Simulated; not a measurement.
# Si interstitial in Si: how the atoms around it move

A Si interstitial in Si, a crystal with space group Fd3̄m: neutral, in a supercell of 73 atoms. The atoms were relaxed with PBEsol.

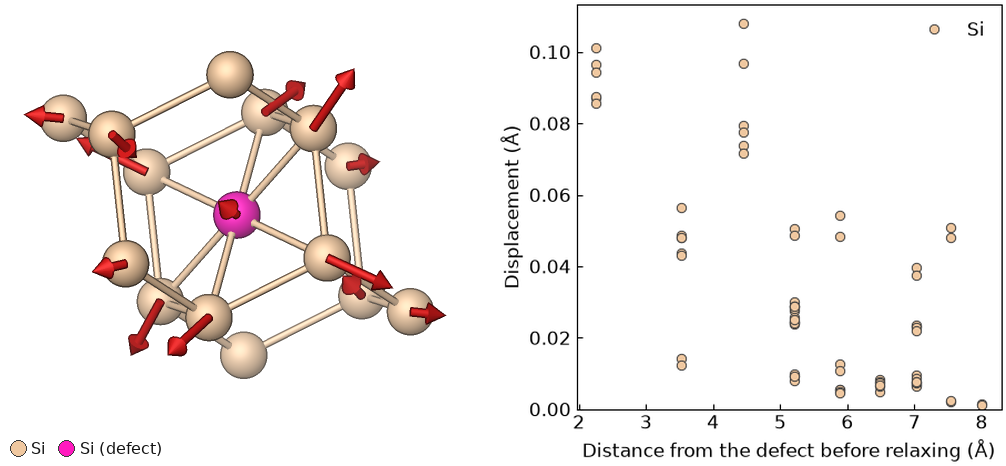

Left: the surroundings of the defect before relaxing, with arrows 15 times as long as the displacements. Right: how far each other atom moves.

The nearest neighbours of the Si atom are six Si. Their distance from it grows from 2.25 to 2.34 Å on average. The largest displacement of another atom is 0.11 Å; beyond 5.8 Å, half the shortest distance between a defect and its periodic image, no atom moves by more than 0.06 Å.

Measured cost: 36 s on 4 threads of Arm Neoverse V2, shared host (relaxation of atoms, PBEsol, Si, 73 atoms, k-mesh 1×1×1, cutoff 420 eV).
